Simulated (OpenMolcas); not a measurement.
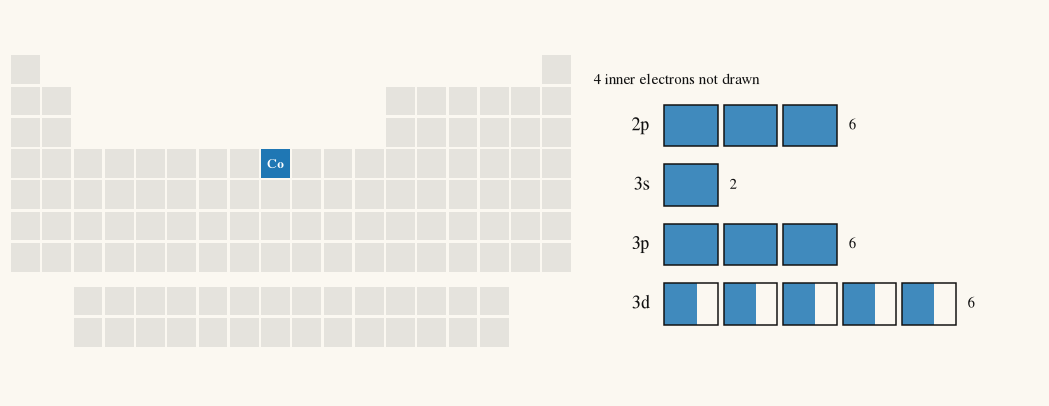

Left, the place of cobalt in the periodic table; right, the outer shells of the leading configuration of the lowest level: a box for each of the 2l + 1 orbitals, shaded by the share of the shell that is filled, with the electron count at the right.

# Run report: Co³⁺, multiconfigurational calculation (part 1 of 2)

Co³⁺, among 3 point charges of −2 e at 2.23 Å, trigonal planar (D3h), whose field is part of the energies. Computed at this level: state-averaged CASSCF, active space 6 electrons in the shell 3d, basis ANO-RCC-VDZP, DKH2 scalar Hamiltonian, spin-orbit coupling by RASSI with atomic mean-field integrals (OpenMolcas).

### Input file
```
&GATEWAY
Coord
1

Co 0.0 0.0 0.0
Basis=ANO-RCC-VDZP
Group=NoSym
NoMove
AngMom=0.0 0.0 0.0
AMFI
XField
3 Angstrom 0
2.230000 0.000000 0.000000 -2.000000
-1.115000 1.931237 0.000000 -2.000000
-1.115000 -1.931237 0.000000 -2.000000
&SEWARD
&RASSCF
FileOrb=start.orb
Symmetry=1
Spin=5
nActEl=6 0 0
Inactive=9
Ras2=5
CIRoot=5 5 1
SDav=5
CIMx=300
Iter=120 100
PrWF=0.3
OrbListing=Nothing
MaxOrb=0
>>> COPY $Project.JobIph JOB001
&RASSCF
FileOrb=start.orb
Symmetry=1
Spin=3
nActEl=6 0 0
Inactive=9
Ras2=5
CIRoot=45 45 1
SDav=45
CIMx=300
Iter=120 100
PrWF=0.3
OrbListing=Nothing
MaxOrb=0
>>> COPY $Project.JobIph JOB002
&RASSCF
FileOrb=start.orb
Symmetry=1
Spin=1
nActEl=6 0 0
Inactive=9
Ras2=5
CIRoot=50 50 1
SDav=50
CIMx=300
Iter=120 100
PrWF=0.3
OrbListing=Nothing
MaxOrb=0
>>> COPY $Project.JobIph JOB003
&RASSI
NrOfJobIphs=3 5 45 50
1 2 3 4 5
1 2 3 4 5 6 7 8 9 10 11 12 13 14 15 16 17 18 19 20 21 22 23 24 25 26 27
28 29 30 31 32 33 34 35 36 37 38 39 40 41 42 43 44 45
1 2 3 4 5 6 7 8 9 10 11 12 13 14 15 16 17 18 19 20 21 22 23 24 25 26 27
28 29 30 31 32 33 34 35 36 37 38 39 40 41 42 43 44 45 46 47 48 49 50
IphNames
JOB001
JOB002
JOB003
EJob
SpinOrbit
DIPRint=1.0
SOCoupling=1000.0
Subsets=2
Property=9
'ANGMOM' 1 'ANGMOM' 2 'ANGMOM' 3 'MLTPL  1' 1 'MLTPL  1' 2 'MLTPL  1' 3
'AMFI' 1 'AMFI' 2 'AMFI' 3
SOProperty=3
'ANGMOM' 1 'ANGMOM' 2 'ANGMOM' 3
```

The file start.orb holds starting orbitals from an earlier step. A driver script formed the levels outside the program, from RASSI's spin-orbit matrix and the active-space energies, averaged over the components of each term or state.

Hardware: 1 thread of Arm Neoverse V1, 24 GiB of memory available, shared host.

Run as:
```bash
OMP_NUM_THREADS=1 MOLCAS_MEM=1689 MOLCAS_PROJECT=a pymolcas a.inp > a.log  # once for each step of the input, in one work folder
```

### Output (extracts)
```
--- SEWARD ---
Basis set label: CO.ANO-RCC...5S4P2D1F.

      Electronic valence basis set:
      ------------------
      Associated Effective Charge  27.000000 au
      Associated Actual Charge     27.000000 au
      Nuclear Model: Point charge

      Shell  nPrim  nBasis  Cartesian Spherical Contaminant
         s      21       5        X
         p      15       4        X
         d      10       2                 X
         f       6       1                 X
                  Relativistic Douglas-Kroll-Hess integrals:
                    - DKH order of Hamiltonian: 2
                    - DKH order of Properties : 0
                  Atomic mean-field integrals
--- RASSCF ---
Wave function specifications:
      -----------------------------

      Number of closed shell electrons          18
      Number of electrons in active shells       6
      Max number of holes in RAS1 space          0
      Max nr of electrons in RAS3 space          0
      Number of inactive orbitals                9
      Number of active orbitals                  5
      Number of secondary orbitals              20
      Spin quantum number                      2.0
      State symmetry                             1
Orbital specifications:
      -----------------------

      Symmetry species                           1
                                                 a
      Frozen orbitals                            0
      Inactive orbitals                          9
      Active orbitals                            5
      RAS1 orbitals                              0
      RAS2 orbitals                              5
      RAS3 orbitals                              0
      Secondary orbitals                        20
      Deleted orbitals                           0
      Number of basis functions                 34
      Number of CSFs                             5
      Number of root(s) required                 5
      Iter CI   SX   CI       RASSCF       Energy    max ROT     max BLB   max BLB  Level Ln srch  Step   QN
          iter iter root      energy       change     param      element    value   shift minimum  type update
 Nr of preliminary CI iterations:   1
      Total energies have been shifted. Add                -1000.00 au
        1   1    7    0  -393.77756746    0.00E+00  -1.74E-01*  14  27 1  5.03E-01*  0.00   0.00    SX    NO
        2   1    7    0  -394.06276936   -2.85E-01* -7.53E-02    9  22 1  3.55E-01*  0.00   0.00    SX    NO
        3   1    6    0  -394.09375423   -3.10E-02*  5.65E-02    7  20 1 -1.66E-01*  0.00   0.00    SX    NO
        4   1    7    0  -394.10805415   -1.43E-02* -3.83E-02    9  22 1  1.25E-01*  0.00   0.00    SX    NO
        5   1    6    0  -394.11334150   -5.29E-03* -1.50E-02    7  20 1 -8.53E-02*  0.00   0.58    LS   YES
        6   1    5    0  -394.11934998   -6.01E-03* -1.54E-03   12  25 1  4.55E-03*  0.00   1.07    QN   YES
        7   1    5    0  -394.11938498   -3.50E-05*  1.75E-04    9  22 1  5.57E-04*  0.00   0.99    QN   YES
        8   1    4    0  -394.11938513   -1.52E-07*  6.45E-05    8  21 1  7.51E-05   0.00   0.99    QN   YES
        9   1    4    0  -394.11938514   -6.17E-09   1.15E-05    8  21 1 -1.59E-05   0.00   0.84    QN   YES
      Convergence after  9 iterations
       10   1    4    0  -394.11938514   -2.55E-10   1.15E-05    7  14 1  4.09E-07   0.00   0.84    QN   YES
      Natural orbitals and occupation numbers for root  1
      sym 1:   2.000000   1.000000   1.000000   1.000000   1.000000
      Natural orbitals and occupation numbers for root  2
      sym 1:   1.000000   2.000000   1.000000   1.000000   1.000000
      Natural orbitals and occupation numbers for root  3
      sym 1:   1.000000   1.000000   1.000000   2.000000   1.000000
::    RASSCF root number  1 Total energy:  -1394.13300484
::    RASSCF root number  2 Total energy:  -1394.12737106
::    RASSCF root number  3 Total energy:  -1394.12737106
::    RASSCF root number  4 Total energy:  -1394.10458937
::    RASSCF root number  5 Total energy:  -1394.10458937
--- RASSCF ---
Wave function specifications:
      -----------------------------

      Number of closed shell electrons          18
      Number of electrons in active shells       6
      Max number of holes in RAS1 space          0
      Max nr of electrons in RAS3 space          0
      Number of inactive orbitals                9
      Number of active orbitals                  5
      Number of secondary orbitals              20
      Spin quantum number                      1.0
      State symmetry                             1
Orbital specifications:
      -----------------------

      Symmetry species                           1
                                                 a
      Frozen orbitals                            0
      Inactive orbitals                          9
      Active orbitals                            5
      RAS1 orbitals                              0
      RAS2 orbitals                              5
      RAS3 orbitals                              0
      Secondary orbitals                        20
      Deleted orbitals                           0
      Number of basis functions                 34
      Number of CSFs                            45
      Number of root(s) required                45
      Iter CI   SX   CI       RASSCF       Energy    max ROT     max BLB   max BLB  Level Ln srch  Step   QN
          iter iter root      energy       change     param      element    value   shift minimum  type update
 Nr of preliminary CI iterations:   1
      Total energies have been shifted. Add                -1000.00 au
        1   1    6    0  -393.94027773    0.00E+00   1.02E-02   14  27 1 -2.18E-02*  0.00   0.00    SX    NO
        2   1    6    0  -393.94081589   -5.38E-04*  5.11E-03    8  21 1 -2.12E-02*  0.00   0.00    SX    NO
        3   1    6    0  -393.94094516   -1.29E-04* -4.00E-03    8  21 1  1.26E-02*  0.00   0.00    SX    NO
        4   1    6    0  -393.94100898   -6.38E-05* -2.87E-03    8  21 1 -9.55E-03*  0.00   0.00    SX    NO
        5   1    6    0  -393.94104328   -3.43E-05* -1.20E-03    8  21 1  6.90E-03*  0.00   0.58    LS   YES
        6   1    4    0  -393.94108157   -3.83E-05*  9.80E-06   14  27 1 -3.24E-05   0.00   1.01    QN   YES
        7   1    3    0  -393.94108157   -1.69E-09   4.25E-07    7  22 1 -3.11E-06   0.00   1.03    QN   YES
      Convergence after  7 iterations
        8   1    3    0  -393.94108157   -7.50E-12   4.25E-07    7  22 1 -4.90E-07   0.00   1.03    QN   YES
      Natural orbitals and occupation numbers for root  1
      sym 1:   1.000205   1.500000   1.500000   0.999795   1.000000
      Natural orbitals and occupation numbers for root  2
      sym 1:   0.999796   1.500000   1.500000   1.000204   1.000000
      Natural orbitals and occupation numbers for root  3
      sym 1:   1.064590   1.000063   1.870820   0.999937   1.064590
::    RASSCF root number  1 Total energy:  -1394.00995475
::    RASSCF root number  2 Total energy:  -1394.00995475
::    RASSCF root number  3 Total energy:  -1394.00923191
::    RASSCF root number  4 Total energy:  -1394.00923191
::    RASSCF root number  5 Total energy:  -1394.00829501
::    RASSCF root number  6 Total energy:  -1394.00829341
::    RASSCF root number  7 Total energy:  -1394.00578327
::    RASSCF root number  8 Total energy:  -1394.00578326
::    RASSCF root number  9 Total energy:  -1394.00341308
::    RASSCF root number 10 Total energy:  -1394.00341307
::    RASSCF root number 11 Total energy:  -1394.00278897
::    RASSCF root number 12 Total energy:  -1393.99517387
::    RASSCF root number 13 Total energy:  -1393.99517387
::    RASSCF root number 14 Total energy:  -1393.99433565
::    RASSCF root number 15 Total energy:  -1393.99133598
::    RASSCF root number 16 Total energy:  -1393.99133598
::    RASSCF root number 17 Total energy:  -1393.98617740
::    RASSCF root number 18 Total energy:  -1393.98617740
::    RASSCF root number 19 Total energy:  -1393.98535506
::    RASSCF root number 20 Total energy:  -1393.98533401
::    RASSCF root number 21 Total energy:  -1393.98228449
::    RASSCF root number 22 Total energy:  -1393.97723822
::    RASSCF root number 23 Total energy:  -1393.97298607
::    RASSCF root number 24 Total energy:  -1393.97298607
::    RASSCF root number 25 Total energy:  -1393.96953790
::    RASSCF root number 26 Total energy:  -1393.96953790
::    RASSCF root number 27 Total energy:  -1393.96784380
::    RASSCF root number 28 Total energy:  -1393.96783447
::    RASSCF root number 29 Total energy:  -1393.96549738
::    RASSCF root number 30 Total energy:  -1393.96549738
--- RASSCF ---
Wave function specifications:
      -----------------------------

      Number of closed shell electrons          18
      Number of electrons in active shells       6
      Max number of holes in RAS1 space          0
      Max nr of electrons in RAS3 space          0
      Number of inactive orbitals                9
      Number of active orbitals                  5
      Number of secondary orbitals              20
      Spin quantum number                      0.0
      State symmetry                             1
Orbital specifications:
      -----------------------

      Symmetry species                           1
                                                 a
      Frozen orbitals                            0
      Inactive orbitals                          9
      Active orbitals                            5
      RAS1 orbitals                              0
      RAS2 orbitals                              5
      RAS3 orbitals                              0
      Secondary orbitals                        20
      Deleted orbitals                           0
      Number of basis functions                 34
      Number of CSFs                            50
      Number of root(s) required                50
      Iter CI   SX   CI       RASSCF       Energy    max ROT     max BLB   max BLB  Level Ln srch  Step   QN
          iter iter root      energy       change     param      element    value   shift minimum  type update
 Nr of preliminary CI iterations:   1
      Total energies have been shifted. Add                -1000.00 au
        1   1    6    0  -393.85233125    0.00E+00  -4.89E-03   11  24 1 -1.00E-02*  0.00   0.00    SX    NO
        2   1    6    0  -393.85246515   -1.34E-04*  2.59E-03    9  20 1 -1.06E-02*  0.00   0.00    SX    NO
        3   1    6    0  -393.85249712   -3.20E-05*  2.03E-03    9  20 1  6.32E-03*  0.00   0.00    SX    NO
        4   1    5    0  -393.85251318   -1.61E-05* -1.46E-03    9  20 1 -4.81E-03*  0.00   0.00    SX    NO
        5   1    5    0  -393.85252180   -8.61E-06* -6.14E-04    9  20 1  3.49E-03*  0.00   0.58    LS   YES
        6   1    4    0  -393.85253158   -9.79E-06* -3.29E-06   11  24 1 -9.53E-06   0.00   1.00    QN   YES
        7   1    2    0  -393.85253158   -2.20E-10  -2.54E-07    7  22 1 -1.98E-06   0.00   1.09    QN   YES
      Convergence after  7 iterations
        8   1    2    0  -393.85253158   -2.50E-12  -2.54E-07    8  21 1 -1.03E-07   0.00   1.09    QN   YES
      Natural orbitals and occupation numbers for root  1
      sym 1:   1.000000   1.000000   2.000000   1.000000   1.000000
      Natural orbitals and occupation numbers for root  2
      sym 1:   1.000000   1.000000   2.000000   1.000000   1.000000
      Natural orbitals and occupation numbers for root  3
      sym 1:   1.000384   1.500000   1.000001   1.499999   0.999616
::    RASSCF root number  1 Total energy:  -1393.95849552
::    RASSCF root number  2 Total energy:  -1393.95849551
::    RASSCF root number  3 Total energy:  -1393.95303377
::    RASSCF root number  4 Total energy:  -1393.95303377
::    RASSCF root number  5 Total energy:  -1393.94842347
::    RASSCF root number  6 Total energy:  -1393.94842347
::    RASSCF root number  7 Total energy:  -1393.94634524
::    RASSCF root number  8 Total energy:  -1393.94552713
::    RASSCF root number  9 Total energy:  -1393.94552713
::    RASSCF root number 10 Total energy:  -1393.94511179
::    RASSCF root number 11 Total energy:  -1393.94509593
::    RASSCF root number 12 Total energy:  -1393.94422884
::    RASSCF root number 13 Total energy:  -1393.94422884
::    RASSCF root number 14 Total energy:  -1393.93495770
::    RASSCF root number 15 Total energy:  -1393.93495770
::    RASSCF root number 16 Total energy:  -1393.93482374
::    RASSCF root number 17 Total energy:  -1393.93482374
::    RASSCF root number 18 Total energy:  -1393.93476183
::    RASSCF root number 19 Total energy:  -1393.93325537
::    RASSCF root number 20 Total energy:  -1393.93323737
::    RASSCF root number 21 Total energy:  -1393.92998173
::    RASSCF root number 22 Total energy:  -1393.92998173
::    RASSCF root number 23 Total energy:  -1393.91192375
::    RASSCF root number 24 Total energy:  -1393.90249104
::    RASSCF root number 25 Total energy:  -1393.90249104
::    RASSCF root number 26 Total energy:  -1393.88773341
::    RASSCF root number 27 Total energy:  -1393.88773340
::    RASSCF root number 28 Total energy:  -1393.87478965
::    RASSCF root number 29 Total energy:  -1393.87347237
::    RASSCF root number 30 Total energy:  -1393.87346491
```

(Continued in part 2.) Outcome of the run: converged.

Run time: the OpenMolcas run behind this took 26 s (wall time) on one thread of Arm Neoverse V1. The machine was shared with other jobs.
